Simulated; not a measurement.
# C₁₀H₈O: one molecule under many settings

Aim: run C₁₀H₈O under a spread of inputs, and see what each costs and gives.

Method: the settings change from run to run; program: unnamed code, Gaussian basis.

## Step 1: The relaxed structure

The structure was relaxed beforehand with PBE0-D4 in a triple-zeta def2 set.

SMILES `Oc1cccc2ccccc12`, 19 atoms, charge 0, spin multiplicity 1.

Atoms are counted from 1 here; the program's logs count them from 0.

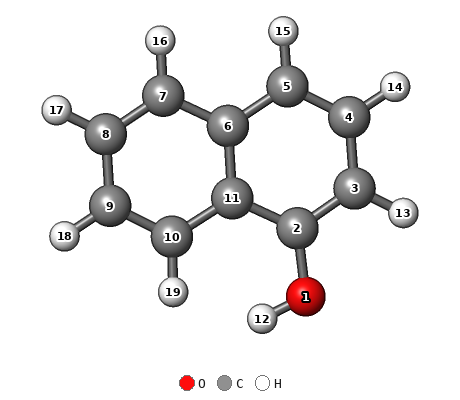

The geometry (oxygen red, carbon grey, hydrogen white); atoms are numbered from 1 in the order of the file.

## Step 2: PBEsol/6-31++G**

Options: D4 dispersion, high accuracy.

Input file in.yaml:

```yaml
crystal:
  periodic: [false, false, false]
  atoms:
    - {symbol: O, position_ang: [2.868147, 0.243157, 0.016063]}
    - {symbol: C, position_ang: [1.634120, 0.142010, -0.530740]}
    - {symbol: C, position_ang: [1.542825, 0.143015, -1.898529]}
    - {symbol: C, position_ang: [0.292349, 0.039964, -2.524973]}
    - {symbol: C, position_ang: [-0.855667, -0.065652, -1.789913]}
    - {symbol: C, position_ang: [-0.794029, -0.067549, -0.381198]}
    - {symbol: C, position_ang: [-1.958993, -0.173826, 0.409972]}
    - {symbol: C, position_ang: [-1.893473, -0.171234, 1.775044]}
    - {symbol: C, position_ang: [-0.648970, -0.058657, 2.419710]}
    - {symbol: C, position_ang: [0.499319, 0.045462, 1.683678]}
    - {symbol: C, position_ang: [0.465917, 0.041289, 0.272295]}
    - {symbol: H, position_ang: [2.805588, 0.186410, 0.972580]}
    - {symbol: H, position_ang: [2.453087, 0.222197, -2.480111]}
    - {symbol: H, position_ang: [0.246247, 0.042426, -3.607958]}
    - {symbol: H, position_ang: [-1.821823, -0.148087, -2.274194]}
    - {symbol: H, position_ang: [-2.916489, -0.257741, -0.093009]}
    - {symbol: H, position_ang: [-2.798938, -0.253711, 2.364897]}
    - {symbol: H, position_ang: [-0.600247, -0.052479, 3.502191]}
    - {symbol: H, position_ang: [1.439128, 0.138608, 2.220594]}
basis:
  gaussian: {orbitals: "6-31++G**"}
hamiltonian: {xc: {name: PBEsol}, dispersion: d4}
accuracy: high
```

Run with:

```console
dft run in.yaml --threads 4 --pin off --events-out ev --progress --plain --max-ram 41984MiB --backend cpu
```

Output:

```text
Functional definition: PBEsol
  name "PBEsol"
  cite "Perdew et al., Phys. Rev. Lett. 100, 136406 (2008) doi:10.1103/PhysRevLett.100.136406"
  cite "Perdew, Burke & Ernzerhof, Phys. Rev. Lett. 77, 3865 (1996) doi:10.1103/PhysRevLett.77.3865"
  parent pbesol
  exchange = pbesol_x
  correlation = pbesol_c
5524 factors; integrals over basis functions are off by at most 8.3e-9 eV
mean field evaluation 1: about -12456.9798 eV, gradient 9.6e1 eV
mean field evaluation 2: about -12384.8576 eV, gradient 1.8e2 eV
mean field evaluation 4: about -12478.9231 eV, gradient 3.1e1 eV
mean field evaluation 8: about -12481.3663 eV, gradient 7.1e-1 eV
mean field evaluation 16: about -12481.3483 eV, gradient 9.6e-4 eV
mean field -12481.34830821 eV, -458.6810901650 hartree, gradient 6.5e-8 eV, S^2 0.000000; 0 other end points of the search recorded, 0 dependent functions left out
reference -12481.34831610 eV, -458.6810904551 hartree; 38, 38 occupied and 219, 219 virtual orbitals, 5524 factors
Total energy: -12481.57726581 eV, -458.6895042017 hartree
```

Wall time 17 s (4 threads of AMD EPYC 7R13, shared host); peak memory 1.9 GiB.

## Step 3: SPW92/x2c-TZVPPall

Options: multiplicity 3.

Changes to in.yaml since step 2:

```diff
@@ -23,4 +23,4 @@
 basis:
-  gaussian: {orbitals: "6-31++G**"}
-hamiltonian: {xc: {name: PBEsol}, dispersion: d4}
-accuracy: high
+  gaussian: {orbitals: x2c-TZVPPall}
+magnetization: {spin_polarized: true, initial_magnetization: 2}
+hamiltonian: {xc: {name: SPW92}}
```

Run with:

```console
dft run in.yaml --threads 4 --pin off --events-out ev --progress --plain --max-ram 41984MiB --backend cuda --devices 0, --max-vram 37GiB
```

Output:

```text
Functional definition: SPW92
  name "SPW92"
  cite "Dirac, Proc. Camb. Phil. Soc. 26, 376 (1930) doi:10.1017/S0305004100016108"
  cite "Slater, Phys. Rev. 81, 385 (1951) doi:10.1103/PhysRev.81.385"
  cite "Perdew & Wang, Phys. Rev. B 45, 13244 (1992) doi:10.1103/PhysRevB.45.13244"
  exchange = slater_x
  correlation = pw_c
2423 factors; their error is unknown
mean field evaluation 1: about -12418.8710 eV, gradient 7.1e1 eV
mean field evaluation 2: about -12349.8435 eV, gradient 1.3e2 eV
mean field evaluation 4: about -12439.2474 eV, gradient 2.9e1 eV
mean field evaluation 8: about -12444.0746 eV, gradient 1.8e0 eV
mean field evaluation 16: about -12444.0165 eV, gradient 7.3e-2 eV
mean field evaluation 32: about -12442.0591 eV, gradient 5.6e0 eV
mean field -12444.01648551 eV, -457.3091709852 hartree, gradient 4.7e-5 eV, S^2 2.003898; 6 other end points of the search recorded, 0 dependent functions left out
reference -12444.01653153 eV, -457.3091726765 hartree; 39, 37 occupied and 414, 416 virtual orbitals, 2423 factors
Total energy: -12444.01653153 eV, -457.3091726765 hartree
Relativity: scalar
```

It took 8.5 s on 1 × H100 (card shared with other runs) with 4 threads of AMD EPYC 7R13, shared host.

⟨S²⟩ 2.004.

## Step 4: r2SCAN/6-31G*

This run has rVV10 dispersion.

Changes to in.yaml since step 3:

```diff
@@ -23,4 +23,3 @@
 basis:
-  gaussian: {orbitals: x2c-TZVPPall}
-magnetization: {spin_polarized: true, initial_magnetization: 2}
-hamiltonian: {xc: {name: SPW92}}
+  gaussian: {orbitals: "6-31G*"}
+hamiltonian: {xc: {name: r2SCAN}, dispersion: rvv10}
```

Run with:

```console
dft run in.yaml --threads 4 --pin off --events-out ev --progress --plain --max-ram 41984MiB --backend cpu
```

Output (excerpt; [...] marks lines left out):

```text
Functional definition: r2SCAN+rVV10
  name "r2SCAN+rVV10"
  cite "Furness, Kaplan, Ning, Perdew & Sun, J. Phys. Chem. Lett. 11, 8208 (2020) doi:10.1021/acs.jpclett.0c02405"
  cite "Furness, Kaplan, Ning, Perdew & Sun, J. Phys. Chem. Lett. 11, 9248 (2020) doi:10.1021/acs.jpclett.0c03077"
  cite "Vydrov & Van Voorhis, J. Chem. Phys. 133, 244103 (2010) doi:10.1063/1.3521275"
  cite "Sabatini, Gorni & de Gironcoli, Phys. Rev. B 87, 041108(R) (2013) doi:10.1103/PhysRevB.87.041108"
  cite "Ning et al., Phys. Rev. B 106, 075422 (2022) doi:10.1103/PhysRevB.106.075422"
  parent "r2scan"
[...]
2109 factors; their error is unknown
[...]
mean field -12537.07884184 eV, -460.7291495005 hartree, gradient 6.0e-5 eV, S^2 0.000000; 0 other end points of the search recorded, 0 dependent functions left out
reference -12537.07885045 eV, -460.7291498168 hartree; 38, 38 occupied and 143, 143 virtual orbitals, 2109 factors
Total energy: -12537.07885045 eV, -460.7291498168 hartree
```

Run time: 6.5 s. Hardware: 4 threads of AMD EPYC 7R13, shared host.

## Step 5: LC-wPBE/def2-TZVPP

Set apart from the defaults: charge -1, multiplicity 2, atoms shaken by 0.03 Å, density fitting with def2-universal-jkfit, relativity set to scalar.

Input file in.yaml:

```yaml
crystal:
  periodic: [false, false, false]
  atoms:
    - {symbol: O, position_ang: [2.891300, 0.200492, 0.006546]}
    - {symbol: C, position_ang: [1.683181, 0.121422, -0.528260]}
    - {symbol: C, position_ang: [1.494382, 0.165005, -1.892304]}
    - {symbol: C, position_ang: [0.330271, 0.066439, -2.551036]}
    - {symbol: C, position_ang: [-0.842839, -0.073517, -1.780376]}
    - {symbol: C, position_ang: [-0.798611, -0.073022, -0.371380]}
    - {symbol: C, position_ang: [-1.957538, -0.198565, 0.420781]}
    - {symbol: C, position_ang: [-1.901092, -0.177071, 1.792932]}
    - {symbol: C, position_ang: [-0.695826, -0.086118, 2.426637]}
    - {symbol: C, position_ang: [0.501043, 0.016714, 1.672188]}
    - {symbol: C, position_ang: [0.466316, 0.040244, 0.241293]}
    - {symbol: H, position_ang: [2.799794, 0.123884, 0.968450]}
    - {symbol: H, position_ang: [2.466876, 0.188813, -2.472024]}
    - {symbol: H, position_ang: [0.261999, 0.034123, -3.600103]}
    - {symbol: H, position_ang: [-1.795820, -0.131210, -2.224422]}
    - {symbol: H, position_ang: [-2.896011, -0.273921, -0.083680]}
    - {symbol: H, position_ang: [-2.789176, -0.204874, 2.331446]}
    - {symbol: H, position_ang: [-0.582268, -0.095356, 3.482825]}
    - {symbol: H, position_ang: [1.471762, 0.133581, 2.238742]}
basis:
  gaussian: {orbitals: def2-TZVPP, fitting: {mean_field: def2-universal-jkfit}}
total_charge: -1
magnetization: {spin_polarized: true, initial_magnetization: 1}
hamiltonian: {xc: {name: LC-wPBE}, pseudopotentials: {relativity: scalar}}
```

Run with:

```console
dft run in.yaml --threads 4 --pin off --events-out ev --progress --plain --max-ram 41984MiB --backend cuda --devices 0, --max-vram 37GiB
```

Output (excerpt; [...] marks lines left out):

```text
Functional definition: LC-wPBE
  name "LC-wPBE"
  cite "Vydrov & Scuseria, J. Chem. Phys. 125, 234109 (2006) doi:10.1063/1.2409292"
  cite "Heyd & Scuseria, J. Chem. Phys. 120, 7274 (2004) doi:10.1063/1.1668634"
  cite "Ernzerhof & Perdew, J. Chem. Phys. 109, 3313 (1998) doi:10.1063/1.476928"
  cite "Perdew, Burke & Ernzerhof, Phys. Rev. Lett. 77, 3865 (1996) doi:10.1103/PhysRevLett.77.3865"
  parent pbe
[...]
971 factors; integrals over basis functions are off by at most 9.0e-1 eV
971 factors; integrals over basis functions are off by at most 2.2e-5 eV
[...]
mean field -12547.34797160 eV, -461.1065330585 hartree, gradient 4.5e-5 eV, S^2 0.788616; 2 other end points of the search recorded, 0 dependent functions left out
reference -12547.34797161 eV, -461.1065330588 hartree; 39, 38 occupied and 414, 415 virtual orbitals, 971 factors
Total energy: -12547.34797161 eV, -461.1065330588 hartree
Relativity: scalar
```

It took 7.5 s on 1 × H100 (card shared with other runs) with 4 threads of AMD EPYC 7R13, shared host.

⟨S²⟩ 0.789.

## Step 6: wB97/STO-3G

Set apart from the defaults: a point charge of 1.00 e beside it.

Input file in.yaml:

```yaml
crystal:
  periodic: [false, false, false]
  atoms:
    - {symbol: O, position_ang: [2.868147, 0.243157, 0.016063]}
    - {symbol: C, position_ang: [1.634120, 0.142010, -0.530740]}
    - {symbol: C, position_ang: [1.542825, 0.143015, -1.898529]}
    - {symbol: C, position_ang: [0.292349, 0.039964, -2.524973]}
    - {symbol: C, position_ang: [-0.855667, -0.065652, -1.789913]}
    - {symbol: C, position_ang: [-0.794029, -0.067549, -0.381198]}
    - {symbol: C, position_ang: [-1.958993, -0.173826, 0.409972]}
    - {symbol: C, position_ang: [-1.893473, -0.171234, 1.775044]}
    - {symbol: C, position_ang: [-0.648970, -0.058657, 2.419710]}
    - {symbol: C, position_ang: [0.499319, 0.045462, 1.683678]}
    - {symbol: C, position_ang: [0.465917, 0.041289, 0.272295]}
    - {symbol: H, position_ang: [2.805588, 0.186410, 0.972580]}
    - {symbol: H, position_ang: [2.453087, 0.222197, -2.480111]}
    - {symbol: H, position_ang: [0.246247, 0.042426, -3.607958]}
    - {symbol: H, position_ang: [-1.821823, -0.148087, -2.274194]}
    - {symbol: H, position_ang: [-2.916489, -0.257741, -0.093009]}
    - {symbol: H, position_ang: [-2.798938, -0.253711, 2.364897]}
    - {symbol: H, position_ang: [-0.600247, -0.052479, 3.502191]}
    - {symbol: H, position_ang: [1.439128, 0.138608, 2.220594]}
basis:
  gaussian: {orbitals: STO-3G, point_charges: [{charge: 1.00, position_ang: [5.622, 0.777, -0.941]}]}
hamiltonian: {xc: {name: wB97}}
```

Run with:

```console
dft run in.yaml --threads 4 --pin off --events-out ev --progress --plain --max-ram 41984MiB --backend cpu
```

Output (excerpt; [...] marks lines left out):

```text
Functional definition: wB97
  name "wB97"
  cite "Chai & Head-Gordon, J. Chem. Phys. 128, 084106 (2008) doi:10.1063/1.2834918"
  cite "Becke, J. Chem. Phys. 107, 8554 (1997) doi:10.1063/1.475007"
[...]
  # The coefficients of nought are those of the uniform gas.
[...]
      + integral(e_c_pw_opposite_spin*poly(b97_u_opposite, 1, cos1, cos2, cos3, cos4))
899 factors; integrals over basis functions are off by at most 5.1e-5 eV
404 factors; integrals over basis functions are off by at most 1.9e-6 eV
[...]
mean field -12390.90515937 eV, -455.3573657498 hartree, gradient 5.4e-5 eV, S^2 0.000000; 0 other end points of the search recorded, 0 dependent functions left out
reference -12390.90515143 eV, -455.3573654580 hartree; 38, 38 occupied and 25, 25 virtual orbitals, 899 factors
Total energy: -12390.90515143 eV, -455.3573654580 hartree
```

Wall time 2.3 s (4 threads of AMD EPYC 7R13, shared host).

## Step 7: wB97X-V/def2-SVP

Options: multiplicity 3, restricted open-shell orbitals, atoms shaken by 0.08 Å, a grid of angular degree 47, high accuracy.

Input file in.yaml:

```yaml
crystal:
  periodic: [false, false, false]
  atoms:
    - {symbol: O, position_ang: [2.817395, 0.197987, 0.095251]}
    - {symbol: C, position_ang: [1.728391, 0.197747, -0.679143]}
    - {symbol: C, position_ang: [1.524596, 0.033087, -1.987900]}
    - {symbol: C, position_ang: [0.319186, 0.016612, -2.548548]}
    - {symbol: C, position_ang: [-0.769234, -0.052820, -1.770650]}
    - {symbol: C, position_ang: [-0.849406, -0.204041, -0.399936]}
    - {symbol: C, position_ang: [-1.937149, -0.179346, 0.237765]}
    - {symbol: C, position_ang: [-1.801285, -0.200341, 1.691519]}
    - {symbol: C, position_ang: [-0.663664, -0.084804, 2.495057]}
    - {symbol: C, position_ang: [0.484049, 0.097439, 1.726645]}
    - {symbol: C, position_ang: [0.515306, 0.103096, 0.488709]}
    - {symbol: H, position_ang: [2.964399, 0.247607, 0.975664]}
    - {symbol: H, position_ang: [2.556250, 0.183891, -2.402895]}
    - {symbol: H, position_ang: [0.168787, 0.059977, -3.597016]}
    - {symbol: H, position_ang: [-1.800046, -0.132339, -2.182127]}
    - {symbol: H, position_ang: [-2.919997, -0.262718, -0.145405]}
    - {symbol: H, position_ang: [-2.776549, -0.182678, 2.409907]}
    - {symbol: H, position_ang: [-0.501083, -0.310784, 3.347404]}
    - {symbol: H, position_ang: [1.507252, 0.174404, 2.118712]}
basis:
  gaussian: {orbitals: def2-SVP, final_grid: {core_spheres: 20, valence_spheres: 16, degree: 47}}
magnetization: {spin_polarized: false, initial_magnetization: 2}
hamiltonian: {xc: {name: wB97X-V}}
accuracy: high
output: {forces: true}
```

Launched as before.

Output (excerpt; [...] marks lines left out):

```text
Functional definition: wB97X-V
  name "wB97X-V"
  cite "Mardirossian & Head-Gordon, Phys. Chem. Chem. Phys. 16, 9904 (2014) doi:10.1039/C3CP54374A"
  cite "Becke, J. Chem. Phys. 107, 8554 (1997) doi:10.1063/1.475007"
  cite "Vydrov & Van Voorhis, J. Chem. Phys. 133, 244103 (2010) doi:10.1063/1.3521275"
[...]
      + integral(e_c_pw_opposite_spin*poly(b97_u_opposite, cos0, cos1)) + vv10(b, c)
4845 factors; integrals over basis functions are off by at most 5.9e-8 eV
619 factors; integrals over basis functions are off by at most 2.4e-9 eV
[...]
mean field -12525.43061252 eV, -460.3010849684 hartree, gradient 6.3e-8 eV, S^2 2.000000; 2 other end points of the search recorded, 0 dependent functions left out
[...]
reference -12525.43061233 eV, -460.3010849612 hartree; 39, 37 occupied and 155, 157 virtual orbitals, 4845 factors
Total energy: -12525.43061233 eV, -460.3010849612 hartree
[...]
Atom 9 at     0.484049     0.097439     1.726645 Å, force     3.753308     0.365615     5.874041 eV/Å
Atom 10 at     0.515306     0.103096     0.488709 Å, force    -2.727999    -1.423945   -15.307303 eV/Å
Atom 11 at     2.964399     0.247607     0.975664 Å, force    -0.769049     0.328094     4.415201 eV/Å
Atom 12 at     2.556250     0.183891    -2.402895 Å, force    -0.966267    -0.472508    -1.141633 eV/Å
Atom 13 at     0.168787     0.059977    -3.597016 Å, force     0.189370    -0.026777    -1.326657 eV/Å
Atom 14 at    -1.800046    -0.132339    -2.182127 Å, force     0.646581     0.192582    -0.521055 eV/Å
Atom 15 at    -2.919997    -0.262718    -0.145405 Å, force    -1.219622    -0.038942    -0.774078 eV/Å
Atom 16 at    -2.776549    -0.182678     2.409907 Å, force     1.781042    -0.493910    -2.160417 eV/Å
Atom 17 at    -0.501083    -0.310784     3.347404 Å, force     0.916390    -2.573618    12.372303 eV/Å
Atom 18 at     1.507252     0.174404     2.118712 Å, force    -0.161124     0.199070     1.134897 eV/Å
Dipole moment:     0.175080     0.006095     0.079029 e Å
```

Run time: 76 s. Hardware: 4 threads of AMD EPYC 7R13, shared host; peak memory 2.1 GiB.

Largest force 15.614 eV/Å, dipole 0.92 D.

## Step 8: B2GP-PLYP/aug-cc-pVTZ

Set apart from the defaults: relativity set to none.

Input file in.yaml:

```yaml
crystal:
  periodic: [false, false, false]
  atoms:
    - {symbol: O, position_ang: [2.868147, 0.243157, 0.016063]}
    - {symbol: C, position_ang: [1.634120, 0.142010, -0.530740]}
    - {symbol: C, position_ang: [1.542825, 0.143015, -1.898529]}
    - {symbol: C, position_ang: [0.292349, 0.039964, -2.524973]}
    - {symbol: C, position_ang: [-0.855667, -0.065652, -1.789913]}
    - {symbol: C, position_ang: [-0.794029, -0.067549, -0.381198]}
    - {symbol: C, position_ang: [-1.958993, -0.173826, 0.409972]}
    - {symbol: C, position_ang: [-1.893473, -0.171234, 1.775044]}
    - {symbol: C, position_ang: [-0.648970, -0.058657, 2.419710]}
    - {symbol: C, position_ang: [0.499319, 0.045462, 1.683678]}
    - {symbol: C, position_ang: [0.465917, 0.041289, 0.272295]}
    - {symbol: H, position_ang: [2.805588, 0.186410, 0.972580]}
    - {symbol: H, position_ang: [2.453087, 0.222197, -2.480111]}
    - {symbol: H, position_ang: [0.246247, 0.042426, -3.607958]}
    - {symbol: H, position_ang: [-1.821823, -0.148087, -2.274194]}
    - {symbol: H, position_ang: [-2.916489, -0.257741, -0.093009]}
    - {symbol: H, position_ang: [-2.798938, -0.253711, 2.364897]}
    - {symbol: H, position_ang: [-0.600247, -0.052479, 3.502191]}
    - {symbol: H, position_ang: [1.439128, 0.138608, 2.220594]}
basis:
  gaussian: {orbitals: aug-cc-pVTZ}
hamiltonian: {xc: {name: B2GP-PLYP}, pseudopotentials: {relativity: none}}
output: {forces: true}
```

Run with:

```console
dft run in.yaml --threads 4 --pin off --events-out ev --progress --plain --max-ram 41984MiB --backend cuda --devices 0, --max-vram 37GiB
```

Output (excerpt; [...] marks lines left out):

```text
Functional definition: B2GP-PLYP
  name "B2GP-PLYP"
  cite "Karton, Tarnopolsky, Lamère, Schatz & Martin, J. Phys. Chem. A 112, 12868 (2008) doi:10.1021/jp801805p"
  cite "Becke, Phys. Rev. A 38, 3098 (1988) doi:10.1103/PhysRevA.38.3098"
  cite "Lee, Yang & Parr, Phys. Rev. B 37, 785 (1988) doi:10.1103/PhysRevB.37.785"
[...]
4009 factors; integrals over basis functions are off by at most 1.1e-3 eV
[...]
mean field -12518.53682250 eV, -460.0477428577 hartree, gradient 2.9e-6 eV, S^2 0.000000; 0 other end points of the search recorded, 0 dependent functions left out
11 core orbitals not correlated: weight in the atoms' cores, before any rotation towards them, 1.000 or more for the frozen orbitals, at most 0.000 for the correlated occupied ones
reference -12518.53701167 eV, -460.0477498099 hartree; 27, 27 occupied and 652, 652 virtual orbitals, 4009 factors
[...]
Atom 9 at     0.499319     0.045462     1.683678 Å, force     0.278256     0.032021     0.128245 eV/Å
Atom 10 at     0.465917     0.041289     0.272295 Å, force     0.058760     0.003030    -0.025492 eV/Å
Atom 11 at     2.805588     0.186410     0.972580 Å, force     0.051718     0.015265    -0.085211 eV/Å
Atom 12 at     2.453087     0.222197    -2.480111 Å, force    -0.124084    -0.010875     0.077014 eV/Å
Atom 13 at     0.246247     0.042426    -3.607958 Å, force     0.005132    -0.000125     0.153109 eV/Å
Atom 14 at    -1.821823    -0.148087    -2.274194 Å, force     0.130544     0.011238     0.056320 eV/Å
Atom 15 at    -2.916489    -0.257741    -0.093009 Å, force     0.122254     0.009829     0.073288 eV/Å
Atom 16 at    -2.798938    -0.253711     2.364897 Å, force     0.127434     0.011925    -0.085714 eV/Å
Atom 17 at    -0.600247    -0.052479     3.502191 Å, force    -0.004556    -0.000405    -0.152409 eV/Å
Atom 18 at     1.439128     0.138608     2.220594 Å, force    -0.132446    -0.017907    -0.079070 eV/Å
Dipole moment:    -0.163896    -0.026729     0.235676 e Å
```

Wall time 14 s (1 × H100 (card shared with other runs) with 4 threads of AMD EPYC 7R13, shared host); peak host memory 8.5 GiB.

Largest force 0.369 eV/Å, dipole 1.38 D.

(Part 1 of 2 ends here.)
